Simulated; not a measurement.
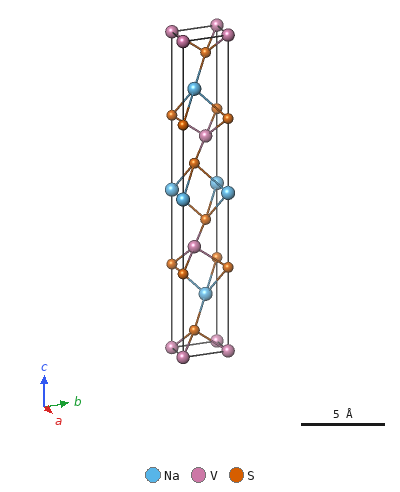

*The starting structure (ball-and-stick view of the cell 3 times as large as that of the calculation, set on its symmetry axes, seen at an oblique angle).*

Near neighbours in the crystal (not all of them lie inside the picture): Na has 6 S at 2.81 Å; V has 6 S at 2.47 Å; S has 3 Na at 2.81 Å and 3 V at 2.47 Å.

## Run report: NaVS$_{2}$, geometry relaxation (part 1 of 2)

- system: NaVS$_{2}$ (R-3m, 4 atoms in the cell)
- method: DFT PBE+D3(BJ), scalar-relativistic, plane waves, PAW, spin-polarised

The structure derives from a Materials Project entry.

**The input**
```yaml
crystal:
  lattice:
    - [1.7993010104, 1.0388269227, 6.4610546979]
    - [-1.7993010104, 1.0388269227, 6.4610546979]
    - [0.0, -2.0776538454, 6.4610546979]
  atoms:
    - { symbol: Na, position: [0.5, 0.5, 0.5] }
    - { symbol: V, position: [0.0, 0.0, 0.0], spin: 1.92 }
    - { symbol: S, position: [0.26437887, 0.26437887, 0.26437887] }
    - { symbol: S, position: [0.73562113, 0.73562113, 0.73562113] }
basis:
  ecutwfc: 420
kpoints:
  mp_grid: { grid: [12, 12, 12] }
hamiltonian:
  xc: pbe
  dispersion: d3bj
scf:
  occupations: { method: gaussian, width: 0.1 }
output:
  forces: true
  stress: true
  eigenvalues: true
  populations: true
magnetization:
  spin_polarized: true
relax:
  adjacent_minimum: "off"
  f_tol: 0.02
  max_steps: 70
  cell: { stress_tol: 0.1 }
```

Hardware: 2 threads of Arm Neoverse V2, 24 GiB of memory available, shared host.

Launched with:
```bash
dft run input.yaml --threads 2 --pin off --max-ram 5120MiB --backend cpu --events-out ev --progress --plain --runs-dir out
```

**Log**
```
basis.fft_grid_basis auto: the FFT boxes are laid along the combinations [[1, 0, -1], [0, 1, -1], [0, 0, 1]] of the cell's own vectors, 3.599, 3.599 and 6.787 Å long. The dense box has 25×25×48 points. Along the cell's own vectors, as sized, it would have 48×48×48, 3.69 times as many. Of the 12 symmetry operations that the crystal satisfies within crystal.symmetry.tolerance (time reversal apart; of a slab, those that keep its plane) the dense box along the cell's own vectors carries 12, and the one as laid loses 8 of those. basis.fft_grid_basis: typed keeps the cell's own vectors: state it where this run's energies or levels are differenced outside the engine with another run's, or held beside a run that keeps those vectors.
Engine: dft, aarch64-unknown-linux-gnu
Pseudopotentials: kind: paw
Pseudopotential: Na, paw, valence charge 9, recommended cutoff 420 eV (normal), Na.paw
Pseudopotential: V, paw, valence charge 13, recommended cutoff 420 eV (normal), V.paw
Pseudopotential: S, paw, valence charge 6, recommended cutoff 420 eV (normal), S.paw
Functional definition: PBE
  parameter kappa = 0.804
  parameter beta = 0.06672455060314922
  exchange = pbe_x(kappa = kappa, mu = beta*pi^2/3)
  correlation = pbe_c(beta = beta)
Crystal: 4 atoms, lattice volume = 72.461 Å³
Basis set: ecut = 420 eV, 1407 PW (Γ), FFT grids on a1−a3, a2−a3, a3, exchange–correlation on 50×50×96 points (8 copies of the dense FFT grid, shifted against one another)
Bands: 22, of which v1, the nominal top of the filled ones, is band 17 counted from 1 (16 counted from 0)
Symmetry: 12 space group operations
Space group: R-3m (ITA 166), of the structure as read, at distance tolerance 4.2e-5 Å
Magnetic group: BNS 166.97 (UNI 1327), of the structure as read, at distance tolerance 4.2e-5 Å
k-points: 189 of 1728
Non-local potential: Na, projectors of the file, l = 0: 3, l = 1: 2, l = 2: 1
Non-local potential: V, projectors of the file, l = 0: 3, l = 1: 2, l = 2: 3, l = 3: 1
Non-local potential: S, projectors of the file, l = 0: 2, l = 1: 2, l = 2: 2
PAW form: soft (Blöchl's): semilocal exchange-correlation on the pseudo side does not see the compensation charge
PAW one-centre angular grid: Na, 110 points (default); XC on 64 Gauss nodes
PAW one-centre angular grid: V, 590 points (default); XC on 64 Gauss nodes
PAW one-centre angular grid: S, 110 points (default); XC on 64 Gauss nodes
Initial density: superposition of atomic densities (chi_scale 0.1, normalization cell, long waves kept (reshape's long-wave potential 0.16 eV rms))
Starting moments: Σ|m| = 1.92 μB on 1 of 4 sites
Initial wavefunctions: pseudopotential atomic-orbital guess
Functional: x = pbe(κ = 0.804, μ = 0.2195149727645171), c = pbe(β = 0.06672455060314922)
SCF iter   1: F=—  HF=-6209.158274 eV  |F-HF|=—  |Δ(HF+E_count)|=         —  Δρ=2.72e-2 (↑2.72e-2 ↓2.47e-2)  dr2=2.19e0  dr2_m=6.96e-2  M=1.965 μB ∫|m|=2.056 μB  β_m=0.30  ethr=3.10e-3  ⟨swp⟩=5.1  Hψ=34069  notcnv=0
Mixer restart at iter 1: flushing history
preconditioner: auto → Kerker (q_TF=auto, 2.405 Å⁻¹)  [metal: Δε(μ)=0.005 eV  Ē_g=7.658 eV  σ=0.100 eV  W_gap=0.03  n_scr=22 (ndim 8)  ℏωp=18.5 eV  f_vac=0.000  D(μ)=6.02/eV (n_scr^D=66)]
spin=Collinear: Kerker preconditioning applied to the charge; magnetization (m = ρ↑ − ρ↓) channel mixes plain (no charge-response kernel on spin).
SCF iter   2: F=—  HF=-6208.719649 eV  |F-HF|=—  |Δ(HF+E_count)|=   4.39e-1  Δρ=1.90e-2 (↑1.90e-2 ↓1.70e-2)  dr2=1.11e0  dr2_m=4.55e-2  M=1.995 μB ∫|m|=2.104 μB  β_m=0.58  ethr=3.10e-3  ⟨swp⟩=2.0  Hψ=12817  notcnv=0  defer=184
SCF iter   3: F=—  HF=-6208.535286 eV  |F-HF|=—  |Δ(HF+E_count)|=   1.84e-1  Δρ=5.49e-3 (↑5.49e-3 ↓4.69e-3)  dr2=1.39e-1  dr2_m=2.42e-3  M=2.000 μB ∫|m|=2.189 μB  β_m=0.72  ethr=3.10e-3  ⟨swp⟩=2.0  Hψ=14661  notcnv=0  defer=189
SCF iter   4: F=—  HF=-6208.533122 eV  |F-HF|=—  |Δ(HF+E_count)|=         —  Δρ=2.23e-3 (↑2.23e-3 ↓1.78e-3)  dr2=2.20e-2  dr2_m=2.85e-4  M=2.000 μB ∫|m|=2.240 μB  β_m=0.72  ethr=4.08e-4  ⟨swp⟩=2.1  Hψ=12624  notcnv=0  defer=189
Mixer restart at iter 4: flushing history
SCF iter   5: F=—  HF=-6208.529849 eV  |F-HF|=—  |Δ(HF+E_count)|=   3.27e-3  Δρ=1.39e-3 (↑1.39e-3 ↓1.21e-3)  dr2=9.44e-3  dr2_m=8.83e-5  M=2.000 μB ∫|m|=2.240 μB  β_m=0.86  ethr=6.47e-5  ⟨swp⟩=1.5  Hψ=9330  notcnv=0  defer=189
SCF iter   6: F=—  HF=-6208.528945 eV  |F-HF|=—  |Δ(HF+E_count)|=   9.03e-4  Δρ=1.01e-3 (↑1.01e-3 ↓5.05e-4)  dr2=2.49e-3  dr2_m=9.41e-5  M=2.000 μB ∫|m|=2.246 μB  β_m=0.81  ethr=2.78e-5  ⟨swp⟩=2.8  Hψ=14989  notcnv=0  defer=189
SCF iter   7: F=—  HF=-6208.528411 eV  |F-HF|=—  |Δ(HF+E_count)|=   5.34e-4  Δρ=2.59e-4 (↑2.59e-4 ↓1.40e-4)  dr2=3.45e-4  dr2_m=7.36e-6  M=2.000 μB ∫|m|=2.245 μB  β_m=0.90  ethr=7.33e-6  ⟨swp⟩=2.2  Hψ=13849  notcnv=0  defer=189
SCF iter   8: F=—  HF=-6208.528389 eV  |F-HF|=—  |Δ(HF+E_count)|=   2.22e-5  Δρ=2.46e-4 (↑2.46e-4 ↓1.17e-4)  dr2=9.76e-5  dr2_m=3.48e-6  M=2.000 μB ∫|m|=2.246 μB  β_m=0.95  ethr=1.01e-6  ⟨swp⟩=2.1  Hψ=11106  notcnv=0  defer=189
SCF iter   9: F=—  HF=-6208.528416 eV  |F-HF|=—  |Δ(HF+E_count)|=   2.71e-5  Δρ=5.46e-5 (↑5.46e-5 ↓4.91e-5)  dr2=7.61e-6  dr2_m=3.66e-8  M=2.000 μB ∫|m|=2.245 μB  β_m=0.90  ethr=2.87e-7  ⟨swp⟩=2.8  Hψ=15136  notcnv=0  defer=189
SCF iter  10: F=—  HF=-6208.528416 eV  |F-HF|=—  |Δ(HF+E_count)|=   2.79e-7  Δρ=3.55e-5 (↑3.55e-5 ↓1.50e-5)  dr2=3.55e-6  dr2_m=1.08e-7  M=2.000 μB ∫|m|=2.245 μB  β_m=0.95  ethr=2.24e-8  ⟨swp⟩=2.0  Hψ=14416  notcnv=0  defer=189
SCF iter  11: F=—  HF=-6208.528416 eV  |F-HF|=—  |Δ(HF+E_count)|=   4.56e-7  Δρ=1.39e-5 (↑1.39e-5 ↓6.85e-6)  dr2=5.36e-7  dr2_m=1.32e-8  M=2.000 μB ∫|m|=2.245 μB  β_m=0.97  ethr=1.04e-8  ⟨swp⟩=2.3  Hψ=10539  notcnv=0  defer=189
SCF iter  12: F=—  HF=-6208.528416 eV  |F-HF|=—  |Δ(HF+E_count)|=   6.00e-8  Δρ=5.14e-6 (↑5.14e-6 ↓1.55e-6)  dr2=2.35e-8  dr2_m=4.07e-9  M=2.000 μB ∫|m|=2.245 μB  β_m=0.99  ethr=1.58e-9  ⟨swp⟩=2.0  Hψ=11019  notcnv=0  defer=189
SCF iter  13: F=-6208.528416 eV  HF=-6208.528416 eV  |F-HF|=7.28e-9  |Δ(HF+E_count)|=   1.33e-8  Δρ=2.96e-6 (↑2.96e-6 ↓9.40e-7)  dr2=1.04e-8  dr2_m=9.06e-10  M=2.000 μB ∫|m|=2.245 μB  ethr=6.92e-11  ⟨swp⟩=4.9  Hψ=29122  notcnv=0
SCF 1 converged in 13 iterations: F = -6208.528416 eV  dr2 = 1.04e-8
  greatest PAW one-centre occupation: 0.999 electrons in one spin orbital (limit 2), on the V atom at site 1 (counted from 0), in its partial waves of l = 0
relax step   1: F+E_penalty+E_count = -6208.52841618 eV  Δ(F+E_penalty+E_count) = +0.000e0 eV  max|allowed force component| = 2.043e-1 eV/Å  Δτ_max = 0.0000 Å  P = -3.483 GPa  Ω = 72.461 Å³  (13 SCF iters, dr2 threshold 1.00e-7 eV, accepted)
Crystal: 4 atoms, lattice volume = 69.423 Å³
Basis set: ecut = 420 eV, 1329 PW (Γ), FFT grids on a1−a3, a2−a3, a3, exchange–correlation on 50×50×96 points (8 copies of the dense FFT grid, shifted against one another)
Initial density: handed on by an earlier stage of this run
Starting moments: Σ|m| = 1.92 μB on 1 of 4 sites; this step starts from the density that it was given
Initial wavefunctions: those handed on with the density
iter 1 solved again at ethr=2.65e-5 eV; its pass at ethr=3.10e-3 eV (dr2=9.01e-3 eV) is discarded
SCF iter   1: F=—  HF=-6208.566984 eV  |F-HF|=—  |Δ(HF+E_count)|=         —  Δρ=3.19e-3 (↑3.19e-3 ↓1.09e-3)  dr2=9.02e-3  dr2_m=2.33e-3  M=2.000 μB ∫|m|=2.187 μB  β_m=0.65  ethr=2.65e-5  ⟨swp⟩=1.0  Hψ=47265  notcnv=0
preconditioner: auto → Kerker (q_TF=auto, 2.110 Å⁻¹)  [metal: Δε(μ)=0.001 eV  Ē_g=7.778 eV  σ=0.100 eV  W_gap=0.01  n_scr=10 (ndim 8)  ℏωp=18.9 eV  f_vac=0.001  D(μ)=5.37/eV (n_scr^D=60)]
spin=Collinear: Kerker preconditioning applied to the charge; magnetization (m = ρ↑ − ρ↓) channel mixes plain (no charge-response kernel on spin).
SCF iter   2: F=—  HF=-6208.562559 eV  |F-HF|=—  |Δ(HF+E_count)|=   4.43e-3  Δρ=7.64e-4 (↑6.58e-4 ↓7.64e-4)  dr2=1.04e-3  dr2_m=9.19e-5  M=2.000 μB ∫|m|=2.192 μB  β_m=0.49  ethr=2.65e-5  ⟨swp⟩=2.1  Hψ=14503  notcnv=0
SCF iter   3: F=—  HF=-6208.564357 eV  |F-HF|=—  |Δ(HF+E_count)|=   1.80e-3  Δρ=5.26e-4 (↑3.40e-4 ↓5.26e-4)  dr2=4.40e-4  dr2_m=3.51e-5  M=2.000 μB ∫|m|=2.192 μB  β_m=0.74  ethr=3.05e-6  ⟨swp⟩=2.2  Hψ=13378  notcnv=0
SCF iter   4: F=—  HF=-6208.566803 eV  |F-HF|=—  |Δ(HF+E_count)|=   2.45e-3  Δρ=2.93e-4 (↑2.79e-4 ↓2.93e-4)  dr2=4.43e-4  dr2_m=1.38e-6  M=2.000 μB ∫|m|=2.194 μB  β_m=0.87  ethr=1.29e-6  ⟨swp⟩=2.0  Hψ=14158  notcnv=0
SCF iter   5: F=—  HF=-6208.567388 eV  |F-HF|=—  |Δ(HF+E_count)|=   5.85e-4  Δρ=2.07e-4 (↑2.07e-4 ↓7.73e-5)  dr2=4.43e-5  dr2_m=6.46e-6  M=2.000 μB ∫|m|=2.194 μB  β_m=0.94  ethr=1.29e-6  ⟨swp⟩=2.0  Hψ=14920  notcnv=0
SCF iter   6: F=—  HF=-6208.567384 eV  |F-HF|=—  |Δ(HF+E_count)|=   4.12e-6  Δρ=2.61e-5 (↑2.53e-5 ↓2.61e-5)  dr2=6.11e-6  dr2_m=7.09e-8  M=2.000 μB ∫|m|=2.194 μB  β_m=0.94  ethr=1.30e-7  ⟨swp⟩=2.0  Hψ=14514  notcnv=0
SCF iter   7: F=—  HF=-6208.567382 eV  |F-HF|=—  |Δ(HF+E_count)|=   1.30e-6  Δρ=1.74e-5 (↑1.74e-5 ↓1.24e-5)  dr2=1.31e-6  dr2_m=8.13e-9  M=2.000 μB ∫|m|=2.194 μB  β_m=0.97  ethr=1.80e-8  ⟨swp⟩=2.7  Hψ=14415  notcnv=0
SCF iter   8: F=—  HF=-6208.567383 eV  |F-HF|=—  |Δ(HF+E_count)|=   2.12e-7  Δρ=7.60e-6 (↑7.60e-6 ↓5.11e-6)  dr2=1.44e-7  dr2_m=2.08e-9  M=2.000 μB ∫|m|=2.194 μB  β_m=0.92  ethr=3.85e-9  ⟨swp⟩=2.0  Hψ=12920  notcnv=0
SCF iter   9: F=-6208.567383 eV  HF=-6208.567383 eV  |F-HF|=1.02e-8  |Δ(HF+E_count)|=   6.08e-8  Δρ=1.64e-6 (↑1.64e-6 ↓1.42e-6)  dr2=1.38e-8  dr2_m=8.42e-11  M=2.000 μB ∫|m|=2.194 μB  ethr=4.23e-10  ⟨swp⟩=2.0  Hψ=29137  notcnv=0
SCF 2 converged in 9 iterations: F = -6208.567383 eV  dr2 = 1.38e-8
  greatest PAW one-centre occupation: 1.000 electrons in one spin orbital (limit 2), on the V atom at site 1 (counted from 0), in its partial waves of l = 0
relax step   2: F+E_penalty+E_count = -6208.56738266 eV  Δ(F+E_penalty+E_count) = -3.897e-2 eV  max|allowed force component| = 6.531e-2 eV/Å  Δτ_max = 0.0094 Å  P = -0.503 GPa  Ω = 69.423 Å³  energy of the carried Pulay correction = +3.505e-4 eV  (9 SCF iters, dr2 threshold 4.00e-7 eV, accepted)
Crystal: 4 atoms, lattice volume = 69.062 Å³
Basis set: ecut = 420 eV, 1323 PW (Γ), FFT grids on a1−a3, a2−a3, a3, exchange–correlation on 50×50×96 points (8 copies of the dense FFT grid, shifted against one another)
iter 1 solved again at ethr=5.70e-7 eV; its pass at ethr=3.10e-3 eV (dr2=1.94e-4 eV) is discarded
SCF iter   1: F=—  HF=-6208.568003 eV  |F-HF|=—  |Δ(HF+E_count)|=         —  Δρ=4.88e-4 (↑4.88e-4 ↓1.40e-4)  dr2=2.21e-4  dr2_m=4.42e-5  M=2.000 μB ∫|m|=2.187 μB  β_m=0.65  ethr=5.70e-7  ⟨swp⟩=2.0  Hψ=41777  notcnv=0
preconditioner: auto → Kerker (q_TF=auto, 2.111 Å⁻¹)  [metal: Δε(μ)=0.001 eV  Ē_g=7.784 eV  σ=0.100 eV  W_gap=0.01  n_scr=10 (ndim 8)  ℏωp=19.0 eV  f_vac=0.002  D(μ)=5.32/eV (n_scr^D=60)]
spin=Collinear: Kerker preconditioning applied to the charge; magnetization (m = ρ↑ − ρ↓) channel mixes plain (no charge-response kernel on spin).
SCF iter   2: F=—  HF=-6208.567876 eV  |F-HF|=—  |Δ(HF+E_count)|=   1.27e-4  Δρ=1.24e-4 (↑1.24e-4 ↓1.24e-4)  dr2=2.84e-5  dr2_m=5.94e-7  M=2.000 μB ∫|m|=2.189 μB  β_m=0.44  ethr=5.70e-7  ⟨swp⟩=2.0  Hψ=14080  notcnv=0
SCF iter   3: F=—  HF=-6208.567962 eV  |F-HF|=—  |Δ(HF+E_count)|=   8.59e-5  Δρ=9.69e-5 (↑6.92e-5 ↓9.69e-5)  dr2=1.83e-5  dr2_m=6.53e-7  M=2.000 μB ∫|m|=2.189 μB  β_m=0.72  ethr=8.34e-8  ⟨swp⟩=2.0  Hψ=13640  notcnv=0
SCF iter   4: F=—  HF=-6208.568083 eV  |F-HF|=—  |Δ(HF+E_count)|=   1.20e-4  Δρ=6.79e-5 (↑6.62e-5 ↓6.79e-5)  dr2=2.76e-5  dr2_m=6.57e-8  M=2.000 μB ∫|m|=2.189 μB  β_m=0.68  ethr=5.39e-8  ⟨swp⟩=2.0  Hψ=14151  notcnv=0
SCF iter   5: F=—  HF=-6208.568124 eV  |F-HF|=—  |Δ(HF+E_count)|=   4.13e-5  Δρ=4.39e-5 (↑4.39e-5 ↓2.01e-5)  dr2=2.44e-6  dr2_m=4.12e-7  M=2.000 μB ∫|m|=2.189 μB  β_m=0.93  ethr=5.39e-8  ⟨swp⟩=2.0  Hψ=14920  notcnv=0
SCF iter   6: F=—  HF=-6208.568123 eV  |F-HF|=—  |Δ(HF+E_count)|=   7.18e-7  Δρ=6.69e-6 (↑6.69e-6 ↓5.82e-6)  dr2=3.31e-7  dr2_m=7.32e-10  M=2.000 μB ∫|m|=2.189 μB  β_m=0.95  ethr=7.19e-9  ⟨swp⟩=2.0  Hψ=10843  notcnv=0
SCF iter   7: F=—  HF=-6208.568123 eV  |F-HF|=—  |Δ(HF+E_count)|=   1.80e-9  Δρ=6.00e-6 (↑6.00e-6 ↓3.19e-6)  dr2=9.07e-8  dr2_m=2.05e-9  M=2.000 μB ∫|m|=2.189 μB  β_m=0.97  ethr=9.75e-10  ⟨swp⟩=2.0  Hψ=12567  notcnv=0
SCF iter   8: F=-6208.568123 eV  HF=-6208.568123 eV  |F-HF|=2.28e-7  |Δ(HF+E_count)|=   6.71e-8  Δρ=9.05e-6 (↑9.05e-6 ↓5.10e-6)  dr2=2.45e-7  dr2_m=2.73e-9  M=2.000 μB ∫|m|=2.189 μB  ethr=2.67e-10  ⟨swp⟩=2.0  Hψ=25831  notcnv=0
SCF 3 converged in 8 iterations: F = -6208.568123 eV  dr2 = 2.45e-7
relax step   3: F+E_penalty+E_count = -6208.56812302 eV  Δ(F+E_penalty+E_count) = -7.404e-4 eV  max|allowed force component| = 2.071e-2 eV/Å  Δτ_max = 0.0046 Å  P = +0.066 GPa  Ω = 69.062 Å³  energy of the carried Pulay correction = +3.931e-4 eV  (8 SCF iters, dr2 threshold 4.00e-7 eV, accepted)
Crystal: 4 atoms, lattice volume = 69.067 Å³
iter 1 solved again at ethr=9.89e-9 eV; its pass at ethr=3.10e-3 eV (dr2=3.36e-6 eV) is discarded
SCF iter   1: F=—  HF=-6208.568157 eV  |F-HF|=—  |Δ(HF+E_count)|=         —  Δρ=5.66e-5 (↑5.66e-5 ↓2.95e-5)  dr2=3.54e-6  dr2_m=3.02e-7  M=2.000 μB ∫|m|=2.190 μB  β_m=0.65  ethr=9.89e-9  ⟨swp⟩=2.2  Hψ=41416  notcnv=0
preconditioner: auto → Kerker (q_TF=auto, 2.110 Å⁻¹)  [metal: Δε(μ)=0.004 eV  Ē_g=7.771 eV  σ=0.100 eV  W_gap=0.02  n_scr=10 (ndim 8)  ℏωp=19.0 eV  f_vac=0.002  D(μ)=5.32/eV (n_scr^D=60)]
spin=Collinear: Kerker preconditioning applied to the charge; magnetization (m = ρ↑ − ρ↓) channel mixes plain (no charge-response kernel on spin).
SCF iter   2: F=—  HF=-6208.568156 eV  |F-HF|=—  |Δ(HF+E_count)|=   9.31e-7  Δρ=2.68e-5 (↑2.68e-5 ↓1.74e-5)  dr2=1.40e-6  dr2_m=3.30e-8  M=2.000 μB ∫|m|=2.190 μB  β_m=0.46  ethr=9.89e-9  ⟨swp⟩=2.0  Hψ=13840  notcnv=0
SCF iter   3: F=—  HF=-6208.568158 eV  |F-HF|=—  |Δ(HF+E_count)|=   2.00e-6  Δρ=1.79e-5 (↑1.79e-5 ↓1.38e-5)  dr2=1.15e-6  dr2_m=1.05e-8  M=2.000 μB ∫|m|=2.190 μB  β_m=0.73  ethr=4.13e-9  ⟨swp⟩=1.6  Hψ=9337  notcnv=0
SCF iter   4: F=—  HF=-6208.568161 eV  |F-HF|=—  |Δ(HF+E_count)|=   2.77e-6  Δρ=1.04e-5 (↑1.04e-5 ↓8.66e-6)  dr2=8.14e-7  dr2_m=2.17e-9  M=2.000 μB ∫|m|=2.189 μB  β_m=0.86  ethr=3.37e-9  ⟨swp⟩=2.0  Hψ=13991  notcnv=0
SCF iter   5: F=—  HF=-6208.568161 eV  |F-HF|=—  |Δ(HF+E_count)|=   8.73e-9  Δρ=8.98e-6 (↑8.98e-6 ↓3.38e-6)  dr2=1.11e-7  dr2_m=6.41e-9  M=2.000 μB ∫|m|=2.189 μB  β_m=0.93  ethr=2.39e-9  ⟨swp⟩=2.0  Hψ=14167  notcnv=0
SCF iter   6: F=—  HF=-6208.568161 eV  |F-HF|=—  |Δ(HF+E_count)|=   2.03e-7  Δρ=1.54e-6 (↑1.54e-6 ↓9.86e-7)  dr2=7.74e-9  dr2_m=9.44e-11  M=2.000 μB ∫|m|=2.189 μB  β_m=0.97  ethr=3.25e-10  ⟨swp⟩=2.0  Hψ=14743  notcnv=0
SCF iter   7: F=-6208.568161 eV  HF=-6208.568161 eV  |F-HF|=3.21e-9  |Δ(HF+E_count)|=   6.55e-9  Δρ=1.08e-6 (↑1.08e-6 ↓5.68e-7)  dr2=3.56e-9  dr2_m=5.10e-11  M=2.000 μB ∫|m|=2.189 μB  ethr=2.28e-11  ⟨swp⟩=1.9  Hψ=26441  notcnv=0
SCF 4 converged in 7 iterations: F = -6208.568161 eV  dr2 = 3.56e-9
```

Cost: the PBE+D3(BJ) cell relaxation behind this (4 atoms in its input) took 87 s of wall time on 2 threads of Arm Neoverse V2. The machine was shared, so the time is rough. The program was a development build.
